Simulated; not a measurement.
CoO

Input

```
crystal:
  lattice:
    - [-1.6458206345, 1.6458206345, 2.2998376036]
    - [1.6458206345, -1.6458206345, 2.2998376036]
    - [1.6458206345, 1.6458206345, -2.2998376036]
  atoms:
    - { symbol: Co, position: [0.0, 0.0, 0.0] }
    - { symbol: O, position: [0.5, 0.5, 0.0] }
basis:
  ecutwfc: 500
kpoints:
  mp_grid: { grid: [12, 12, 12] }
hamiltonian:
  xc: r2scan
  hubbard: { sites: [{ species: Co, l: d, u_eff: 3.32 }] }
scf:
  occupations: { method: gaussian, width: 0.02 }
output:
  forces: true
  stress: true
  eigenvalues: true
  write_density: true
  write_potential: true
  elf: true
  volumetric_format: npy
```

Run with:

```sh
dft run input.yaml --threads 1 --pin off --max-ram 2560MiB --backend cpu --events-out ev --progress --plain --runs-dir out
```

Below, planes, directions and counts refer to the conventional cell (a = 3.29 Å, b = 3.29 Å, c = 4.60 Å, α = 90.00°, β = 90.00°, γ = 90.00°).

Space group I4/mmm; computed pressure about −39 GPa in this cell; computed without spin polarisation; Hubbard U of 3.32 eV on Co d only.

All numbers below come from DFT r2SCAN+U, scalar-relativistic, plane waves, PAW.

**Predict the valence pseudo-density and electron localisation function between the atoms.**

Co–O (2.33 Å): the density is about 0.27 e/Å³ at the midpoint; the ELF peaks at about 0.85 in the valence shell of O, 0.6 Å from its nucleus, and is about 0.15 at the midpoint; no localised pair shows between them.

**Metal or insulator at this level of theory?**

It is gapless in this calculation (a metal or semimetal); semilocal functionals without U, or without the true magnetic order, often close the gap of such compounds.

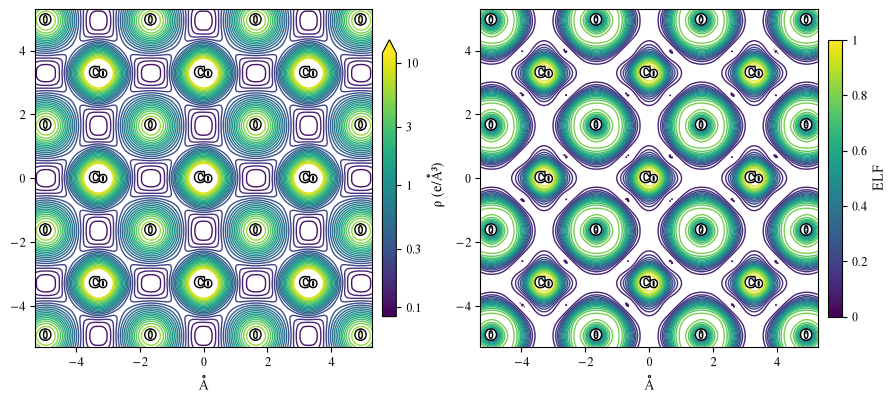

Computed valence pseudo-density and electron localisation function on the (001) plane of the conventional cell, in this order. 

In a PAW calculation such maps are meaningful between the atoms, not at the nuclei.

The r2SCAN+U single point behind this (2 atoms in its input) took 18 s on one thread of Arm Neoverse V1, with a peak memory of 0.43 GiB. The host was shared, so the time is rough. The program was a development build.
